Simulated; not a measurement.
# Rb2NaFeF6: paramagnetic NMR shifts

Wanted: contact shifts and dipolar anisotropies of 23Na, 19F and 87Rb in paramagnetic Rb2NaFeF6 at 330 K.

Program: an electronic-structure code. Level of theory: DFT, PBEsol+U, plane-wave PAW, default files (PAW set soft_2), collinear spin, scalar-relativistic. Results are calculated unless marked as measured.

**1. The starting structure**

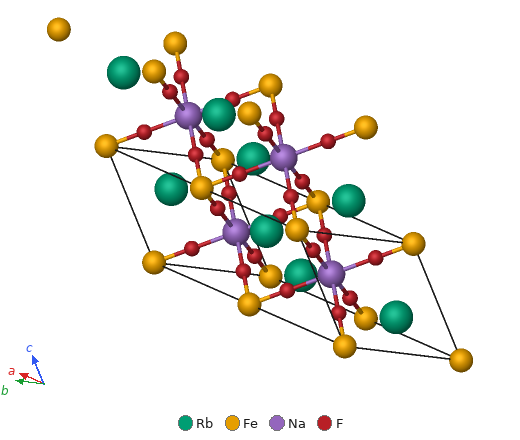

The starting structure, seen from a free direction (rubidium teal, iron orange, sodium purple, fluorine red). 1×1×2 cells are drawn. Bonds to atoms that aren't drawn are left out. Some periodic images of atoms are drawn too.

The cell is an entry of the Crystallography Open Database; it need not be the form that is stable at ambient conditions. The run's cell holds 20 atoms, a multiple of the primitive cell, so that one ion can be reversed against another. The atoms were relaxed beforehand at this level of theory at fixed cell, with all moments parallel.

**2. The ferromagnetic state**

With all Fe moments parallel, the spin density at each nucleus is that of the fully magnetised paramagnet. A Hubbard U holds the open shell closer to the ion than the plain functional does, which changes how much spin reaches the ligands.

Contents of input.yaml:

```yaml
crystal:
  lattice:
    - [0.0, 8.462, 8.462]
    - [4.231, 0.0, 4.231]
    - [4.231, 4.231, 0.0]
  atoms:
    - { symbol: Rb, position: [0.3750011463, 0.7499992358, 0.7499992358] }
    - { symbol: Rb, position: [0.8750011463, 0.7499992358, 0.7499992358] }
    - { symbol: Rb, position: [0.1249988537, 0.2500007642, 0.2500007642] }
    - { symbol: Rb, position: [0.6249988537, 0.2500007642, 0.2500007642] }
    - { symbol: Fe, position: [0.0, 0.0, 0.0], spin: 5.0 }
    - { symbol: Fe, position: [0.5, 0.0, 0.0], spin: 5.0 }
    - { symbol: Na, position: [0.25, 0.5, 0.5] }
    - { symbol: Na, position: [0.75, 0.5, 0.5] }
    - { symbol: F, position: [0.3847907881, 0.7695823423, 0.2304180407] }
    - { symbol: F, position: [0.8847907881, 0.7695823423, 0.2304180407] }
    - { symbol: F, position: [0.1152092119, 0.2304176577, 0.7695819593] }
    - { symbol: F, position: [0.6152092119, 0.2304176577, 0.7695819593] }
    - { symbol: F, position: [0.3847907881, 0.2304180407, 0.7695823423] }
    - { symbol: F, position: [0.8847907881, 0.2304180407, 0.7695823423] }
    - { symbol: F, position: [0.1152092119, 0.7695819593, 0.7695819593] }
    - { symbol: F, position: [0.6152092119, 0.7695819593, 0.7695819593] }
    - { symbol: F, position: [0.1152092119, 0.7695819593, 0.2304176577] }
    - { symbol: F, position: [0.6152092119, 0.7695819593, 0.2304176577] }
    - { symbol: F, position: [0.3847907881, 0.2304180407, 0.2304180407] }
    - { symbol: F, position: [0.8847907881, 0.2304180407, 0.2304180407] }
magnetization:
  spin_polarized: true
kpoints:
  mp_grid: { grid: [4, 4, 4] }
scf:
  lower_state_search: "off"
  occupations: { method: fermi_dirac, width: 0.02 }
hamiltonian:
  xc: pbesol
  hubbard: [{ species: Fe, l: d, u_eff: 4 }]
output:
  efg:
    contact_densities: true
    quadrupole_moments_barn: { Rb: 0.1335, Na: 0.104 }
  forces: false
  write_density: true
  write_potential: true
  elf: true
  volumetric_format: npy
```

On the command line:

```sh
$ dft run input.yaml --threads 4 --pin off --max-ram 16384MiB --backend cpu --events-out ev --progress --plain --runs-dir out
```

Numbers of over 12 decimals in the logs are rounded to 6 here.

The log of the run:

```text
[a pick of lines, long numbers rounded; other set-up, energy and force rows are left out]
Functional definition: PBEsol
Crystal: 20 atoms, lattice volume = 302.963 Å³
Basis set: ecut = 420 eV, 5829 PW (Γ)
Symmetry: 24 space group operations
Magnetic group: BNS 225.116 (UNI 1618), of the structure as read, at distance tolerance 6.7e-5 Å
k-points: 13 of 64
Functional: x = pbesol(κ = 0.804, μ = 0.123457), c = pbesol(β = 0.046)
SCF iter   1: F=—  HF=-34365.234822 eV  |F-HF|=—  |Δ(HF+E_count)|=         —  Δρ=2.68e-1 (↑1.05e-1 ↓2.68e-1)  dr2=3.23e2  dr2_m=3.50e1  M=3.381 μB ∫|m|=3.405 μB  β_m=0.30  ethr=3.10e-3  ⟨swp⟩=6.5  Hψ=11239  notcnv=0  defer=95
preconditioner: auto → Kerker (q_TF=auto, 2.478 Å⁻¹)  [metal: Δε(μ)=0.003 eV  Ē_g=13.737 eV  σ=0.020 eV  W_gap=0.04  n_scr=90 (ndim 8)  ℏωp=24.3 eV  f_vac=0.000  D(μ)=44.87/eV (n_scr^D=682)]
SCF iter   2: F=—  HF=-34345.661569 eV  |F-HF|=—  |Δ(HF+E_count)|=    1.96e1  Δρ=7.46e-2 (↑3.50e-2 ↓7.46e-2)  dr2=2.68e1  dr2_m=2.44e0  M=10.000 μB ∫|m|=10.002 μB  β_m=1.00  ethr=3.10e-3  ⟨swp⟩=4.6  Hψ=7190  notcnv=0  defer=435
preconditioner: auto → Resta (q_TF=auto, 2.478 Å⁻¹)  ε∞=3.6  [insulator: Δε(μ)=2.434 eV  Ē_g=15.177 eV  σ=0.020 eV  W_gap=1.00  n_scr=90 (ndim 8)  ℏωp=24.3 eV  f_vac=0.001  D(μ)=0.00/eV (n_scr^D=0)  ε∞_Penn≈3.6]
SCF iter   3: F=—  HF=-34340.289551 eV  |F-HF|=—  |Δ(HF+E_count)|=    5.37e0  Δρ=3.24e-2 (↑2.58e-2 ↓3.24e-2)  dr2=1.17e1  dr2_m=5.83e-2  M=10.000 μB ∫|m|=10.020 μB  β_m=1.00  ethr=3.10e-3  ⟨swp⟩=3.3  Hψ=5975  notcnv=0  defer=430
SCF iter   4: F=—  HF=-34338.922498 eV  |F-HF|=—  |Δ(HF+E_count)|=    1.37e0  Δρ=2.30e-2 (↑1.55e-2 ↓2.30e-2)  dr2=2.52e0  dr2_m=1.92e-1  M=10.000 μB ∫|m|=10.012 μB  β_m=0.30  ethr=3.10e-3  ⟨swp⟩=3.6  Hψ=6656  notcnv=0  defer=438
SCF iter   5: F=—  HF=-34338.518679 eV  |F-HF|=—  |Δ(HF+E_count)|=   4.04e-1  Δρ=6.97e-3 (↑6.97e-3 ↓5.16e-3)  dr2=4.58e-1  dr2_m=2.01e-2  M=10.000 μB ∫|m|=10.029 μB  β_m=0.36  ethr=1.48e-3  ⟨swp⟩=2.5  Hψ=5832  notcnv=0  defer=435
SCF iter   6: F=—  HF=-34338.704643 eV  |F-HF|=—  |Δ(HF+E_count)|=   1.86e-1  Δρ=4.47e-3 (↑4.47e-3 ↓3.97e-3)  dr2=2.55e-1  dr2_m=9.40e-3  M=10.000 μB ∫|m|=10.033 μB  β_m=0.68  ethr=2.69e-4  ⟨swp⟩=2.0  Hψ=3012  notcnv=0  defer=435
SCF iter   7: F=—  HF=-34338.843525 eV  |F-HF|=—  |Δ(HF+E_count)|=   1.39e-1  Δρ=1.76e-3 (↑1.76e-3 ↓1.32e-3)  dr2=1.57e-2  dr2_m=8.41e-4  M=10.000 μB ∫|m|=10.049 μB  β_m=0.68  ethr=1.50e-4  ⟨swp⟩=3.3  Hψ=4971  notcnv=0  defer=435
SCF iter   8: F=—  HF=-34338.844314 eV  |F-HF|=—  |Δ(HF+E_count)|=   7.89e-4  Δρ=9.53e-4 (↑4.10e-4 ↓9.53e-4)  dr2=4.22e-3  dr2_m=3.90e-4  M=10.000 μB ∫|m|=10.052 μB  β_m=0.84  ethr=9.25e-6  ⟨swp⟩=2.3  Hψ=4904  notcnv=0  defer=437
SCF iter   9: F=—  HF=-34338.845262 eV  |F-HF|=—  |Δ(HF+E_count)|=   9.48e-4  Δρ=1.77e-4 (↑9.09e-5 ↓1.77e-4)  dr2=1.40e-4  dr2_m=2.06e-5  M=10.000 μB ∫|m|=10.054 μB  β_m=0.81  ethr=2.48e-6  ⟨swp⟩=2.1  Hψ=3701  notcnv=0  defer=437
SCF iter  10: F=—  HF=-34338.845274 eV  |F-HF|=—  |Δ(HF+E_count)|=   1.29e-5  Δρ=3.93e-5 (↑3.93e-5 ↓3.35e-5)  dr2=5.83e-6  dr2_m=1.02e-6  M=10.000 μB ∫|m|=10.054 μB  β_m=0.90  ethr=8.23e-8  ⟨swp⟩=2.0  Hψ=4386  notcnv=0  defer=437
SCF iter  11: F=—  HF=-34338.845593 eV  |F-HF|=—  |Δ(HF+E_count)|=   3.19e-4  Δρ=1.80e-5 (↑1.15e-5 ↓1.80e-5)  dr2=1.55e-6  dr2_m=9.13e-8  M=10.000 μB ∫|m|=10.054 μB  β_m=0.88  ethr=3.43e-9  ⟨swp⟩=2.0  Hψ=4243  notcnv=0  defer=437
iter 12 met the thresholds in force, and the SCF goes on: an eigenvalue changes by 0.80 meV, over its tolerance of 0.50 meV (output.eigenvalues, Limitations)
SCF iter  12: F=-34338.845593 eV  HF=-34338.845593 eV  |F-HF|=1.80e-8  |Δ(HF+E_count)|=   7.20e-8  Δρ=4.60e-6 (↑2.12e-6 ↓4.60e-6)  dr2=9.83e-8  dr2_m=1.64e-8  M=10.000 μB ∫|m|=10.054 μB  β_m=0.94  ethr=5.88e-11  ⟨swp⟩=11.3  Hψ=14716  notcnv=0
iter 13 met the thresholds in force, and the SCF goes on: an eigenvalue changes by 0.09 meV, over its tolerance of 0.06 meV (output.eigenvalues, Limitations)
SCF iter  13: F=-34338.845593 eV  HF=-34338.845593 eV  |F-HF|=9.75e-10  |Δ(HF+E_count)|=   2.95e-8  Δρ=6.14e-7 (↑6.14e-7 ↓5.24e-7)  dr2=5.15e-9  dr2_m=5.25e-11  M=10.000 μB ∫|m|=10.054 μB  β_m=1.00  ethr=5.78e-11  ⟨swp⟩=1.0  Hψ=6921  notcnv=0
SCF iter  14: F=-34338.845593 eV  HF=-34338.845593 eV  |F-HF|=1.30e-8  |Δ(HF+E_count)|=   3.92e-9  Δρ=1.46e-6 (↑6.81e-7 ↓1.46e-6)  dr2=1.41e-8  dr2_m=5.26e-10  M=10.000 μB ∫|m|=10.054 μB  ethr=3.03e-12  ⟨swp⟩=1.0  Hψ=7570  notcnv=0
SCF 1 converged in 14 iterations: F = -34338.845593 eV  dr2 = 1.41e-8
SCF converged after 14 iterations
an eigenvalue changed by more than its tolerance at an iteration that met the thresholds in force, so the SCF went on 2 times, its first undamped step at iteration 13: the last check found none over its tolerance
Magnetization: 10.0000 μB (90.0000 up, 80.0000 down)
Absolute magnetization: 10.0543 μB (∫|ρ↑−ρ↓|, with the PAW one-centre terms)
Per-site moments (μB) at R_I (Å): [(0.00033354, 1.235993), (0.00033354, 1.235993), (0.00033354, 1.235993), (0.00033354, 1.235993), (4.009175, 0.804291), (4.009175, 0.804291), (0.00436095, 0.940996), (0.00436095, 0.940996), (0.093879, 0.804291), (0.093879, 0.804291), (0.093879, 0.804291), (0.093879, 0.804291), (0.093879, 0.804291), (0.093879, 0.804291), (0.093879, 0.804291), (0.093879, 0.804291), (0.093879, 0.804291), (0.093879, 0.804291), (0.093879, 0.804291), (0.093879, 0.804291)]
Free energy (F): -34338.845593 eV
Fermi energy:    4.795011 eV
--- PAW observables at the nuclei: V_zz in 10²¹ V/m², potentials from the cell's mean, atoms counted from 1 ---
  atom   1  Rb V_zz =    +0.000341   η = 0.0000   by run symmetry: allowed   C_q = +0.0011 MHz
            electrostatic potential = -5305.858659 V   contact ρ = 361340.976745 e/Å³   contact ρ_s (e/Å³): all electrons +0.007323, valence +0.007410
  atom   2  Rb V_zz =    +0.000341   η = 0.0000   by run symmetry: allowed   C_q = +0.0011 MHz
            electrostatic potential = -5305.858659 V   contact ρ = 361340.976745 e/Å³   contact ρ_s (e/Å³): all electrons +0.007323, valence +0.007410
  atom   3  Rb V_zz =    +0.000341   η = 0.0000   by run symmetry: allowed   C_q = +0.0011 MHz
            electrostatic potential = -5305.858659 V   contact ρ = 361340.976745 e/Å³   contact ρ_s (e/Å³): all electrons +0.007323, valence +0.007410
  atom   4  Rb V_zz =    +0.000341   η = 0.0000   by run symmetry: allowed   C_q = +0.0011 MHz
            electrostatic potential = -5305.858659 V   contact ρ = 361340.976745 e/Å³   contact ρ_s (e/Å³): all electrons +0.007323, valence +0.007410
  atom   5  Fe V_zz =    +0.000342   η = 0.0000   by run symmetry: allowed
            electrostatic potential = -3197.123200 V   contact ρ = 100342.761122 e/Å³   contact ρ_s (e/Å³): all electrons -4.799006, valence +6.217545
  atom   6  Fe V_zz =    +0.000342   η = 0.0000   by run symmetry: allowed
            electrostatic potential = -3197.123200 V   contact ρ = 100342.761122 e/Å³   contact ρ_s (e/Å³): all electrons -4.799006, valence +6.217545
  atom   7  Na V_zz =    +0.000054   η = 0.0000   by run symmetry: allowed   C_q = +0.0001 MHz
            electrostatic potential = -978.781963 V   contact ρ = 5875.789973 e/Å³   contact ρ_s (e/Å³): all electrons +0.131185, valence +0.130197
  atom   8  Na V_zz =    +0.000054   η = 0.0000   by run symmetry: allowed   C_q = +0.0001 MHz
            electrostatic potential = -978.781963 V   contact ρ = 5875.789973 e/Å³   contact ρ_s (e/Å³): all electrons +0.131185, valence +0.130197
  atom   9  F  V_zz =    +6.475552   η = 0.0001   by run symmetry: allowed
            electrostatic potential = -736.729884 V   contact ρ = 3109.350283 e/Å³   contact ρ_s (e/Å³): all electrons +0.452048, valence +0.661270
  atom  10  F  V_zz =    +6.475552   η = 0.0001   by run symmetry: allowed
            electrostatic potential = -736.729884 V   contact ρ = 3109.350283 e/Å³   contact ρ_s (e/Å³): all electrons +0.452048, valence +0.661270
  atom  11  F  V_zz =    +6.475552   η = 0.0001   by run symmetry: allowed
            electrostatic potential = -736.729884 V   contact ρ = 3109.350283 e/Å³   contact ρ_s (e/Å³): all electrons +0.452048, valence +0.661270
  atom  12  F  V_zz =    +6.475552   η = 0.0001   by run symmetry: allowed
            electrostatic potential = -736.729884 V   contact ρ = 3109.350283 e/Å³   contact ρ_s (e/Å³): all electrons +0.452048, valence +0.661270
  atom  13  F  V_zz =    +6.475552   η = 0.0001   by run symmetry: allowed
            electrostatic potential = -736.729884 V   contact ρ = 3109.350283 e/Å³   contact ρ_s (e/Å³): all electrons +0.452048, valence +0.661270
  atom  14  F  V_zz =    +6.475552   η = 0.0001   by run symmetry: allowed
            electrostatic potential = -736.729884 V   contact ρ = 3109.350283 e/Å³   contact ρ_s (e/Å³): all electrons +0.452048, valence +0.661270
  atom  15  F  V_zz =    +6.475552   η = 0.0001   by run symmetry: allowed
            electrostatic potential = -736.729884 V   contact ρ = 3109.350283 e/Å³   contact ρ_s (e/Å³): all electrons +0.452048, valence +0.661270
  atom  16  F  V_zz =    +6.475552   η = 0.0001   by run symmetry: allowed
            electrostatic potential = -736.729884 V   contact ρ = 3109.350283 e/Å³   contact ρ_s (e/Å³): all electrons +0.452048, valence +0.661270
  atom  17  F  V_zz =    +6.475552   η = 0.0001   by run symmetry: allowed
            electrostatic potential = -736.729884 V   contact ρ = 3109.350283 e/Å³   contact ρ_s (e/Å³): all electrons +0.452048, valence +0.661270
  atom  18  F  V_zz =    +6.475552   η = 0.0001   by run symmetry: allowed
            electrostatic potential = -736.729884 V   contact ρ = 3109.350283 e/Å³   contact ρ_s (e/Å³): all electrons +0.452048, valence +0.661270
  atom  19  F  V_zz =    +6.475552   η = 0.0001   by run symmetry: allowed
            electrostatic potential = -736.729884 V   contact ρ = 3109.350283 e/Å³   contact ρ_s (e/Å³): all electrons +0.452048, valence +0.661270
  atom  20  F  V_zz =    +6.475552   η = 0.0001   by run symmetry: allowed
            electrostatic potential = -736.729884 V   contact ρ = 3109.350283 e/Å³   contact ρ_s (e/Å³): all electrons +0.452048, valence +0.661270
--- Band table (eV; the first three rows and the last of 26) ---
  k-point 0 ↑: bands = ["-86.8881", "-86.8881", "-52.9667", "-52.9667", "-52.9667", "-52.9667", "-52.9667", "-52.9667", "-44.3159", "-44.3159", "-19.9779", "-19.9151", "-19.9119", "-19.8754", "-17.6346", "-17.5423", "-17.3159", "-17.3159", "-17.2911", "-17.2911", "-17.2911", "-17.2122", "-17.1591", "-17.1591", "-17.1338", "-17.1338", "-16.3243", "-16.2797", "-16.2797", "-16.2758", "-16.2758", "-16.2758", "-4.4643", " [...]
  k-point 1 ↑: bands = ["-86.8881", "-86.8881", "-52.9667", "-52.9667", "-52.9667", "-52.9667", "-52.9667", "-52.9667", "-44.3160", "-44.3159", "-19.9562", "-19.9226", "-19.8995", "-19.8841", "-17.6024", "-17.5927", "-17.3088", "-17.3045", "-17.3045", "-17.3030", "-17.2478", "-17.2410", "-17.1867", "-17.1455", "-17.1455", "-17.1435", "-16.2996", "-16.2984", "-16.2777", "-16.2777", "-16.2777", "-16.2769", "-4.3788", " [...]
  k-point 2 ↑: bands = ["-86.8881", "-86.8881", "-52.9667", "-52.9667", "-52.9667", "-52.9667", "-52.9667", "-52.9667", "-44.3160", "-44.3159", "-19.9244", "-19.9151", "-19.9119", "-19.8929", "-17.6346", "-17.5578", "-17.3159", "-17.3159", "-17.3006", "-17.3006", "-17.2740", "-17.2350", "-17.2122", "-17.1542", "-17.1338", "-17.1338", "-16.3243", "-16.2797", "-16.2797", "-16.2756", "-16.2756", "-16.2732", "-4.2488", " [...]
  k-point 12 ↓: bands = ["-81.7519", "-81.7519", "-47.9483", "-47.9483", "-47.9483", "-47.9483", "-47.9482", "-47.9482", "-44.3115", "-44.3115", "-19.9207", "-19.9207", "-19.8977", "-19.8977", "-17.4214", "-17.4214", "-17.1165", "-17.1165", "-17.1089", "-17.1089", "-17.0481", "-17.0481", "-16.9690", "-16.9690", "-16.9007", "-16.9007", "-16.2691", "-16.2691", "-16.2318", "-16.2318", "-16.2308", "-16.2308", "-4.2134",  [...]
Occupation matrices written to <dir>
```

Run time: 17 s. Hardware: 4 threads of Intel Xeon 6975P-C (Granite Rapids), shared host; peak memory 1.6 GiB; 59 s of CPU time.

The cell holds 10.00 μB on 2 Fe, so S = 2.50. The contact field is B = (2μ₀/3) μB ρ_s, 7.769 T for 1 e/Å³, and A_iso = γB/(2πS) sums over all ions. The valence part leaves out the polarisation of the shells that the files keep in the core (H has none; for Li and Na most or all inner electrons count as valence):

| site | atom | atoms in cell | links to Fe | field (T) | valence part (T) | A_iso (MHz) |
| --- | --- | --- | --- | --- | --- | --- |
| Na | 7 | 2 | 6 Fe through links of 180° (6) | 1.02 | 1.01 | 4.59 |
| F | 9 | 12 | bonded to 1 Fe at 1.95 Å | 3.51 | 5.14 | 56.3 |
| Rb | 1 | 4 | 4 Fe through links of 93° (12) | 0.0569 | 0.0576 | 0.318 |

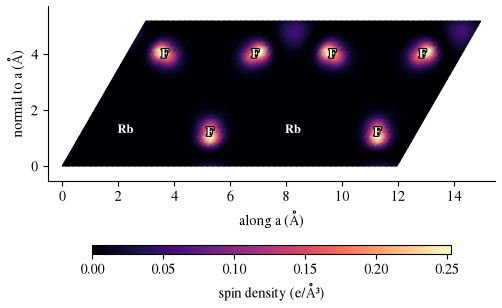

Spin density in the ac plane at fractional y = 0.230, with atoms of Rb and F within 0.2 Å of it.

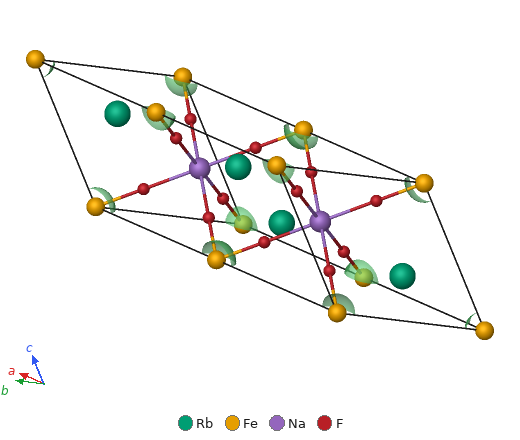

Surface of spin density = 0.6 e/Å³, which holds about 70 % of the integral of its size. Bonds to atoms that aren't drawn are left out.

(Continued in part 2 of 2.)

[Logs are printed without paths, hosts, clocks, repeated set-up lines and the standing remarks that a program may print on its own settings, such as how far it seeks lower states.]

[Hosts, paths, dates, database ids (printed as entryN), source tags and the programs' standing remarks are cut or masked in the printed files.]
